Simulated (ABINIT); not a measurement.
# LiBr (Fm-3m): G0W0 with ABINIT, start to end

Aim: the G0W0 gap of LiBr (Fm-3m) on PBE with spin-orbit coupling, step by step.

Program: ABINIT 10.8.3. Level of theory: PBE and many-body steps on it, plane waves. Results are calculated unless marked as measured.

## 1. Starting point

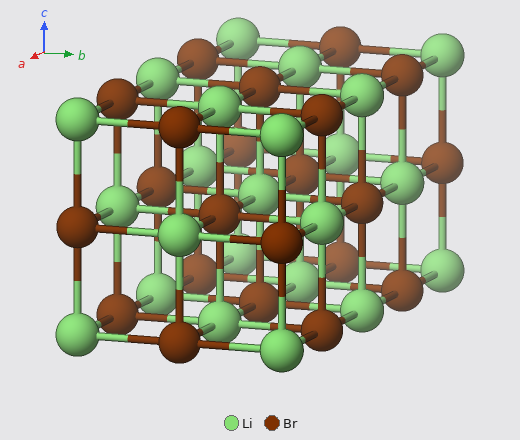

Start, viewed slightly off an axis; lithium green, bromine brown. 2×1×1 cells are drawn. This picture shows the conventional cell, with its axes. Some periodic images of atoms are drawn too.

The cell and positions come from the Crystallography Open Database and are kept as given unless a step says otherwise.

## 2. Ground state

This step: ABINIT 10.8.3; DFT, PBE with spin-orbit coupling, plane waves, norm-conserving pseudopotentials.

The ground-state density comes first.

Input file run.abi:

```
acell 3*1.0 Angstrom
rprim 
  0.000000000000 2.750650000000 2.750650000000
  2.750650000000 0.000000000000 2.750650000000
  2.750650000000 2.750650000000 0.000000000000
ntypat 2
znucl 3 35
natom 2
typat 1 2
xred 
  0.000000000000 0.000000000000 0.000000000000
  0.500000000000 0.500000000000 0.500000000000
pp_dirpath "pseudos"
pseudos "Li.upf, Br.upf"
ecut 33
nspinor 2
ngkpt 6 6 6
nshiftk 1
shiftk 0 0 0
kptopt 1
chksymbreak 0
nband 20
occopt 1
tolvrs 1e-10
nstep 60
prtwf 0
optforces 0
optstress 0
indata_prefix "in"
outdata_prefix "out"
tmpdata_prefix "tmp"
```

Command:

```sh
$ OMP_NUM_THREADS=1 mpirun -n 4 abinit run.abi > log
```

Numbers of over 12 decimals in the logs are rounded to 6 here.

Output:

```text
.Version 10.8.3 of ABINIT. v10.8.2 released Aug 2026.

 Symmetries : space group Fm -3 m (#225); Bravais cF (face-center cubic)
================================================================================
 Values of the parameters that define the memory need of the present run
     intxc =       0    ionmov =       0      iscf =       7    lmnmax =      16
     lnmax =      16     mgfft =      40  mpssoang =       5    mqgrid =    3001
     natom =       2  nloc_mem =       1    nspden =       1   nspinor =       2
    nsppol =       1      nsym =      48    n1xccc =    2501    ntypat =       2
    occopt =       1   xclevel =       2
-    mband =          20        mffmem =           1         mkmem =           4
       mpw =        2637          nfft =       64000          nkpt =          16
================================================================================
  Rough estimation (10% accuracy) of disk space for files :
================================================================================

--------------------------------------------------------------------------------
------------- Echo of variables that govern the present computation ------------
--------------------------------------------------------------------------------
 -outvars: echo values of preprocessed input variables --------
            acell      1.8897261259E+00  1.8897261259E+00  1.8897261259E+00 Bohr

      chksymbreak           0
             ecut      3.30000000E+01 Hartree
-          fftalg         312

              ixc     -101130
              kpt      0.00000000E+00  0.00000000E+00  0.00000000E+00
                       1.66666667E-01  0.00000000E+00  0.00000000E+00
                       3.33333333E-01  0.00000000E+00  0.00000000E+00
                       5.00000000E-01  0.00000000E+00  0.00000000E+00
                       1.66666667E-01  1.66666667E-01  0.00000000E+00
                       3.33333333E-01  1.66666667E-01  0.00000000E+00
                       5.00000000E-01  1.66666667E-01  0.00000000E+00
                      -3.33333333E-01  1.66666667E-01  0.00000000E+00
                      -1.66666667E-01  1.66666667E-01  0.00000000E+00
   [... 5 further rows ...]
                      -3.33333333E-01  3.33333333E-01  1.66666667E-01
                      -3.33333333E-01  5.00000000E-01  1.66666667E-01
         kptrlatt        6    0    0      0    6    0      0    0    6
          kptrlen      4.41062819E+01
P           mkmem           4
            natom           2
            nband          20
            ngfft          40      40      40
             nkpt          16
          nspinor           2
            nstep          60
             nsym          48
           ntypat           2
              occ      1.000000  1.000000  1.000000  1.000000  1.000000  1.000000
                       1.000000  1.000000  1.000000  1.000000  0.000000  0.000000
                       0.000000  0.000000  0.000000  0.000000  0.000000  0.000000
                       0.000000  0.000000
        optforces           0
        optstress           0
            prtwf           0
            rprim      0.0000000000E+00  2.7506500000E+00  2.7506500000E+00
[...]
spgroup         225

           tolvrs      1.00000000E-10

             xred      0.0000000000E+00  0.0000000000E+00  0.0000000000E+00
[...]
znucl        3.00000   35.00000

================================================================================

 chkinp: Checking input parameters for consistency.

================================================================================
== DATASET  1 ==================================================================
-   mpi_nproc: 4, omp_nthreads: 1 (-1 if OMP is not activated)

--- !DatasetInfo
iteration_state: {dtset: 1, }
dimensions: {natom: 2, nkpt: 16, mband: 20, nsppol: 1, nspinor: 2, nspden: 1, mpw: 2637, }
cutoff_energies: {ecut:  33.0, pawecutdg:  -1.0, }
electrons: {nelect:   1.00000000E+01, charge:   0.00000000E+00, occopt:   1.00000000E+00, tsmear:   1.00000000E-02, }

 Real(R)+Recip(G) space primitive vectors, cartesian coordinates (Bohr,Bohr^-1):
 R(1)=  0.0000000  5.1979752  5.1979752  G(1)= -0.0961913  0.0961913  0.0961913
 R(2)=  5.1979752  0.0000000  5.1979752  G(2)=  0.0961913 -0.0961913  0.0961913
 R(3)=  5.1979752  5.1979752  0.0000000  G(3)=  0.0961913  0.0961913 -0.0961913
 Unit cell volume ucvol=  2.8088762E+02 bohr^3
 Angles (23,13,12)=  6.00000000E+01  6.00000000E+01  6.00000000E+01 degrees

 getcut: wavevector=  0.0000  0.0000  0.0000  ngfft=  40  40  40
         ecut(hartree)=     33.000   => boxcut(ratio)=   2.10421

--- Pseudopotential description ------------------------------------------------
- Li Generated using ONCVPSP code by D. R. Hamann
-  3.00000   3.00000  180418                  znucl, zion, pspdat
12 -101130 1 -1 1944                          pspcod,pspxc,lmax,lloc,mmax
     nproj     2     2     0     0
     spin-orbit psp
        nprojso     3     0     0
  pspatm : epsatm=    2.74388100
         --- l  ekb(1:nproj) -->
[...]
spin-orbit 1    0.001498   -0.000454    0.000195
 pspatm: atomic psp has been read  and splines computed

- Br Generated using ONCVPSP code by D. R. Hamann
- 35.00000   7.00000  180423                  znucl, zion, pspdat
12 -101130 2 -1 1110                          pspcod,pspxc,lmax,lloc,mmax
     nproj     2     3     3     0
     spin-orbit psp
        nprojso     4     4     0
  pspatm : epsatm=   11.65225461
         --- l  ekb(1:nproj) -->
             0    0.878030    8.455347
             1    5.296960    0.884184    0.010490
             2    2.601663    0.386433    0.000588
  spin-orbit 1    0.408712   -0.253934    0.061012   -0.000372
  spin-orbit 2    0.108928   -0.011508    0.005488   -0.000068
 pspatm: atomic psp has been read  and splines computed

   1.43961356E+02                                ecore*ucvol(ha*bohr**3)
--------------------------------------------------------------------------------

_setup2: Arith. and geom. avg. npw (full set) are    2543.153    2543.120

================================================================================

--- !BeginCycle
iteration_state: {dtset: 1, }
solver: {iscf: 7, nstep: 60, nline: 4, wfoptalg: 0, }
tolerances: {tolvrs: 1.00E-10, }

     iter   Etot(hartree)      deltaE(h)  residm     vres2
 ETOT  1  -23.038888059446    -2.304E+01 4.211E-02 1.987E+01
 ETOT  2  -23.052549601860    -1.366E-02 1.660E-03 9.074E-01
 ETOT  3  -23.052616872501    -6.727E-05 2.846E-04 7.269E-02
 ETOT  4  -23.052618803595    -1.931E-06 1.622E-03 3.027E-03
 ETOT  5  -23.052618907167    -1.036E-07 3.010E-05 5.318E-05
 ETOT  6  -23.052618908926    -1.759E-09 4.164E-04 1.061E-06
 ETOT  7  -23.052618908966    -3.950E-11 2.424E-05 1.271E-08
 ETOT  8  -23.052618908966    -3.197E-13 5.022E-05 4.804E-11

 At SCF step    8       vres2   =  4.80E-11 < tolvrs=  1.00E-10 =>converged.

--- !ResultsGS
iteration_state: {dtset: 1, }
comment   : Summary of ground state results
lattice_vectors:
- [  0.0000000,   5.1979752,   5.1979752, ]
- [  5.1979752,   0.0000000,   5.1979752, ]
- [  5.1979752,   5.1979752,   0.0000000, ]
lattice_lengths: [   7.35105,    7.35105,    7.35105, ]
lattice_angles: [ 60.000,  60.000,  60.000, ] # degrees, (23, 13, 12)
lattice_volume:   2.8088762E+02
convergence: {deltae: -3.197E-13, res2:  4.804E-11, residm:  5.022E-05, diffor:  0.000E+00, }
etotal    :  -2.30526189E+01
entropy   :   0.00000000E+00
fermie    :   2.94384141E-02
cartesian_stress_tensor: null
pressure_GPa: null
xred      :
- [  0.0000E+00,   0.0000E+00,   0.0000E+00, Li]
- [  5.0000E-01,   5.0000E-01,   5.0000E-01, Br]
cartesian_forces: null
force_length_stats: {min: null, max: null, mean: null, }

 Integrated electronic density in atomic spheres:
 ------------------------------------------------
 Atom  Sphere_radius  Integrated_density
    1        2.00000          2.15256819
    2        2.00000          4.27228199
================================================================================

 ----iterations are completed or convergence reached----

 Mean square residual over all n,k,spin=   29.241E-08; max=  50.218E-06
 reduced coordinates (array xred) for    2 atoms
       0.000000000000      0.000000000000      0.000000000000
       0.500000000000      0.500000000000      0.500000000000
 rms dE/dt=  0.0000E+00; max dE/dt=  0.0000E+00; dE/dt below (all hartree)
    1       0.000000000000      0.000000000000      0.000000000000
    2       0.000000000000      0.000000000000      0.000000000000

 cartesian coordinates (angstrom) at end:
    1      0.000000     0.000000     0.000000
    2      2.750650     2.750650     2.750650
 length scales=  1.889726125908  1.889726125908  1.889726125908 bohr
              =  1.000000000000  1.000000000000  1.000000000000 angstroms
 prteigrs : about to open file out_EIG
 Fermi (or HOMO) energy (hartree) =   0.02944   Average Vxc (hartree)=  -0.31328
 Eigenvalues (hartree) for nkpt=  16  k points:
 kpt#   1, nband= 20, wtk=  0.00463, kpt=  0.0000  0.0000  0.0000 (reduced coord)
  -1.60717   -1.60717   -0.47055   -0.47055    0.00944    0.00944    0.02944    0.02944
   0.02944    0.02944    0.20441    0.20441    0.40921    0.40921    0.40921    0.40921
   0.40973    0.40973    0.47251    0.47303
 prteigrs : prtvol=0 or 1, do not print more k-points.

--- !EnergyTerms
iteration_state     : {dtset: 1, }
comment             : Components of total free energy in Hartree
kinetic             :  9.59049978529884E+00
hartree             :  3.26681202837776E+00
xc                  : -6.90212440223957E+00
Ewald energy        : -1.49909710692420E+01
psp_core            :  5.12522967297319E-01
local_psp           : -1.20882916768581E+01
non_local_psp       : -2.44106654160006E+00
total_energy        : -2.30526189089659E+01
total_energy_eV     : -6.27293717113275E+02
band_energy         : -4.27307078662052E+00

== END DATASET(S) ==============================================================
================================================================================

 -outvars: echo values of variables after computation  --------
           etotal     -2.3052618909E+01
            nband          20
             nkpt          16
          spgroup         225
 [... the other variables as echoed above ...]

 Calculation completed.
```

Wall time 14 s (4 MPI ranks of Intel Xeon Platinum 8488C (Sapphire Rapids), shared host); peak memory 0.35 GiB; 57 s of CPU time.

This step gave:

```
total energy               : -627.2937 eV
gap                        : 4.761 eV
k of the valence top       : 0, 0, 0
k of the conduction bottom : 0, 0, 0
least direct gap           : 4.761 eV
```

The gap is direct, at Γ.

## 3. Bands along the symmetry lines

Levels along a band path, at the cheap level, show where the edges lie and whether the meshes to come will hold them.

Input file run.abi:

```
acell 3*1.0 Angstrom
rprim 
  0.000000000000 2.750650000000 2.750650000000
  2.750650000000 0.000000000000 2.750650000000
  2.750650000000 2.750650000000 0.000000000000
ntypat 2
znucl 3 35
natom 2
typat 1 2
xred 
  0.000000000000 0.000000000000 0.000000000000
  0.500000000000 0.500000000000 0.500000000000
pp_dirpath "pseudos"
pseudos "Li.upf, Br.upf"
ecut 33
nspinor 2
iscf -2
irdden 1
kptopt 0
nkpt 26
kpt 
  0.00000000 0.00000000 0.00000000
  0.12500000 0.00000000 0.12500000
  0.25000000 0.00000000 0.25000000
  0.37500000 0.00000000 0.37500000
  0.50000000 0.00000000 0.50000000
  0.53125000 0.06250000 0.53125000
  0.56250000 0.12500000 0.56250000
  0.59375000 0.18750000 0.59375000
  0.62500000 0.25000000 0.62500000
  0.37500000 0.37500000 0.75000000
  0.28125000 0.28125000 0.56250000
  0.18750000 0.18750000 0.37500000
  0.09375000 0.09375000 0.18750000
  0.00000000 0.00000000 0.00000000
  0.12500000 0.12500000 0.12500000
  0.25000000 0.25000000 0.25000000
  0.37500000 0.37500000 0.37500000
  0.50000000 0.50000000 0.50000000
  0.50000000 0.43750000 0.56250000
  0.50000000 0.37500000 0.62500000
  0.50000000 0.31250000 0.68750000
  0.50000000 0.25000000 0.75000000
  0.50000000 0.18750000 0.68750000
  0.50000000 0.12500000 0.62500000
  0.50000000 0.06250000 0.56250000
  0.50000000 0.00000000 0.50000000
istwfk *1
nband 26
nbdbuf 6
tolwfr 1e-08
nstep 40
prtwf 0
prtvol 0
indata_prefix "in"
outdata_prefix "out"
tmpdata_prefix "tmp"
```

Output:

```text
.Version 10.8.3 of ABINIT. v10.8.2 released Aug 2026.

 Symmetries : space group Fm -3 m (#225); Bravais cF (face-center cubic)
[... echo of the input left out ...]
== DATASET  1 ==================================================================
-   mpi_nproc: 4, omp_nthreads: 1 (-1 if OMP is not activated)

--- !DatasetInfo
iteration_state: {dtset: 1, }
dimensions: {natom: 2, nkpt: 26, mband: 26, nsppol: 1, nspinor: 2, nspden: 1, mpw: 2637, }
cutoff_energies: {ecut:  33.0, pawecutdg:  -1.0, }
electrons: {nelect:   1.00000000E+01, charge:   0.00000000E+00, occopt:   1.00000000E+00, tsmear:   1.00000000E-02, }

 Real(R)+Recip(G) space primitive vectors, cartesian coordinates (Bohr,Bohr^-1):
 R(1)=  0.0000000  5.1979752  5.1979752  G(1)= -0.0961913  0.0961913  0.0961913
 R(2)=  5.1979752  0.0000000  5.1979752  G(2)=  0.0961913 -0.0961913  0.0961913
 R(3)=  5.1979752  5.1979752  0.0000000  G(3)=  0.0961913  0.0961913 -0.0961913
 Unit cell volume ucvol=  2.8088762E+02 bohr^3
 Angles (23,13,12)=  6.00000000E+01  6.00000000E+01  6.00000000E+01 degrees

 getcut: wavevector=  0.0000  0.0000  0.0000  ngfft=  40  40  40
         ecut(hartree)=     33.000   => boxcut(ratio)=   2.10421

--- Pseudopotential description ------------------------------------------------
- Li Generated using ONCVPSP code by D. R. Hamann
-  3.00000   3.00000  180418                  znucl, zion, pspdat
12 -101130 1 -1 1944                          pspcod,pspxc,lmax,lloc,mmax
     nproj     2     2     0     0
     spin-orbit psp
        nprojso     3     0     0
  pspatm : epsatm=    2.74388100
         --- l  ekb(1:nproj) -->
             0   -4.951545   -1.544799
             1   -2.250662   -0.474686
  spin-orbit 1    0.001498   -0.000454    0.000195
 pspatm: atomic psp has been read  and splines computed

- Br Generated using ONCVPSP code by D. R. Hamann
- 35.00000   7.00000  180423                  znucl, zion, pspdat
12 -101130 2 -1 1110                          pspcod,pspxc,lmax,lloc,mmax
     nproj     2     3     3     0
     spin-orbit psp
        nprojso     4     4     0
  pspatm : epsatm=   11.65225461
         --- l  ekb(1:nproj) -->
             0    0.878030    8.455347
             1    5.296960    0.884184    0.010490
             2    2.601663    0.386433    0.000588
  spin-orbit 1    0.408712   -0.253934    0.061012   -0.000372
  spin-orbit 2    0.108928   -0.011508    0.005488   -0.000068
 pspatm: atomic psp has been read  and splines computed

--------------------------------------------------------------------------------

================================================================================
 prteigrs : about to open file out_EIG
 Non-SCF case, kpt    1 (  0.00000  0.00000  0.00000), residuals and eigenvalues=
  8.51E-10  6.14E-09  3.46E-09  3.41E-09  4.21E-09  8.47E-09  9.11E-10  2.01E-09
  3.45E-09  9.42E-09  1.59E-09  6.67E-09  3.49E-09  4.03E-09  7.98E-09  5.42E-09
[...]
6.70E-08  5.16E-07
[...]
Non-SCF case, kpt    3 (  0.25000  0.00000  0.25000), residuals and eigenvalues=
[...]
Non-SCF case, kpt   25 (  0.50000  0.06250  0.56250), residuals and eigenvalues=
[...]
Non-SCF case, kpt   26 (  0.50000  0.00000  0.50000), residuals and eigenvalues=
[...]
2.8456E-01  2.8456E-01  4.4880E-01  4.4880E-01  4.7822E-01  4.7822E-01
  4.8269E-01  4.8269E-01  6.0342E-01  6.0342E-01  6.6781E-01  6.6814E-01
[...]
--- !ResultsGS
iteration_state: {dtset: 1, }
comment   : Summary of ground state results
lattice_vectors:
- [  0.0000000,   5.1979752,   5.1979752, ]
- [  5.1979752,   0.0000000,   5.1979752, ]
- [  5.1979752,   5.1979752,   0.0000000, ]
lattice_lengths: [   7.35105,    7.35105,    7.35105, ]
lattice_angles: [ 60.000,  60.000,  60.000, ] # degrees, (23, 13, 12)
lattice_volume:   2.8088762E+02
convergence: {deltae:  0.000E+00, res2:  0.000E+00, residm:  9.980E-09, diffor:  0.000E+00, }
etotal    :  -2.30526189E+01
entropy   :   0.00000000E+00
fermie    :   2.94384141E-02
cartesian_stress_tensor: null
pressure_GPa: null
xred      :
- [  0.0000E+00,   0.0000E+00,   0.0000E+00, Li]
- [  5.0000E-01,   5.0000E-01,   5.0000E-01, Br]
cartesian_forces: null
force_length_stats: {min: null, max: null, mean: null, }

 Integrated electronic density in atomic spheres:
 ------------------------------------------------
 Atom  Sphere_radius  Integrated_density
    1        2.00000          2.15256819
    2        2.00000          4.27228199
================================================================================

 ----iterations are completed or convergence reached----

 Mean square residual over all n,k,spin=   41.098E-10; max=  99.796E-10
 reduced coordinates (array xred) for    2 atoms
       0.000000000000      0.000000000000      0.000000000000
       0.500000000000      0.500000000000      0.500000000000

 cartesian coordinates (angstrom) at end:
    1      0.000000     0.000000     0.000000
    2      2.750650     2.750650     2.750650
 length scales=  1.889726125908  1.889726125908  1.889726125908 bohr
              =  1.000000000000  1.000000000000  1.000000000000 angstroms
 prteigrs : about to open file out_EIG
 Eigenvalues (hartree) for nkpt=  26  k points:
 kpt#   1, nband= 26, wtk=  1.00000, kpt=  0.0000  0.0000  0.0000 (reduced coord)
[...]
kpt#   2, nband= 26, wtk=  1.00000, kpt=  0.1250  0.0000  0.1250 (reduced coord)
[...]
kpt#   3, nband= 26, wtk=  1.00000, kpt=  0.2500  0.0000  0.2500 (reduced coord)
[...]
kpt#  25, nband= 26, wtk=  1.00000, kpt=  0.5000  0.0625  0.5625 (reduced coord)
[...]
0.66872    0.66907
 kpt#  26, nband= 26, wtk=  1.00000, kpt=  0.5000  0.0000  0.5000 (reduced coord)
[...]
-0.01346   -0.01346    0.25239    0.25239    0.28456    0.28456    0.44880    0.44880
   0.47822    0.47822    0.48269    0.48269    0.60342    0.60342    0.66781    0.66814
   0.66871    0.66900

== END DATASET(S) ==============================================================
================================================================================

 -outvars: echo values of variables after computation  --------
            nband          26
             nkpt          26
          spgroup         225
 [... the other variables as echoed above ...]

 Calculation completed.
```

It took 15 s on 4 MPI ranks; peak memory 0.34 GiB; 61 s of CPU time.

This step gave:

```
gap                        : 4.761 eV
k of the valence top       : 0, 0, 0
k of the conduction bottom : 0, 0, 0
least direct gap           : 4.761 eV
```

The gap is 4.761 eV, as in the run before at this level.

The electronic bands at the labelled points (eV, zero at the top of the highest filled band; v1 is the highest filled band, c1 the lowest empty one):

| point | v4 | v3 | v2 | v1 | c1 | c2 | c3 | c4 |
| --- | --- | --- | --- | --- | --- | --- | --- | --- |
| Γ | 0.00 | 0.00 | 0.00 | 0.00 | 4.76 | 4.76 | 10.33 | 10.33 |
| X | -1.45 | -1.45 | -1.17 | -1.17 | 6.07 | 6.07 | 6.94 | 6.94 |
| U | -2.01 | -2.01 | -1.01 | -1.01 | 6.47 | 6.47 | 8.55 | 8.55 |
| jump to K | -2.01 | -2.01 | -1.01 | -1.01 | 6.47 | 6.47 | 8.55 | 8.55 |
| Γ | 0.00 | 0.00 | 0.00 | 0.00 | 4.76 | 4.76 | 10.33 | 10.33 |
| L | -0.61 | -0.61 | -0.27 | -0.27 | 5.45 | 5.45 | 7.93 | 7.93 |
| W | -2.19 | -2.19 | -1.29 | -1.29 | 7.83 | 7.83 | 8.40 | 8.40 |
| X | -1.45 | -1.45 | -1.17 | -1.17 | 6.07 | 6.07 | 6.94 | 6.94 |

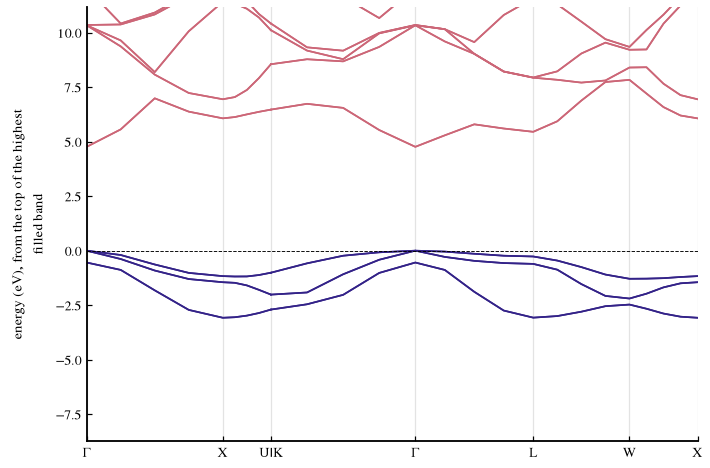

Electronic bands along the path; lines of filled and empty bands in two colours.

(Part 1 of 2 ends here.)

[Paths, hosts, dates, memory and timing lines, banners, echoed tables and standing remarks are left out of the program output.]

[Logs are printed without paths, hosts, clocks, repeated set-up lines and the standing remarks that a program may print on its own settings, such as how far it seeks lower states.]

[Runs of the session that timed out or met a known fault of the program may be left out.]

[Hosts, paths, dates, database ids (printed as entryN), source tags and the programs' standing remarks are cut or masked in the printed files.]

[G0W0 gaps are taken among the corrected bands and points alone; a level outside them can change the order at an edge.]

[Where the unnamed code stands beside ABINIT at settings called matched, ABINIT's density can come from a denser mesh and the files from another edition; pairs whose starting gaps differed by over 0.03 eV were left out, so agreement reads better than it is.]
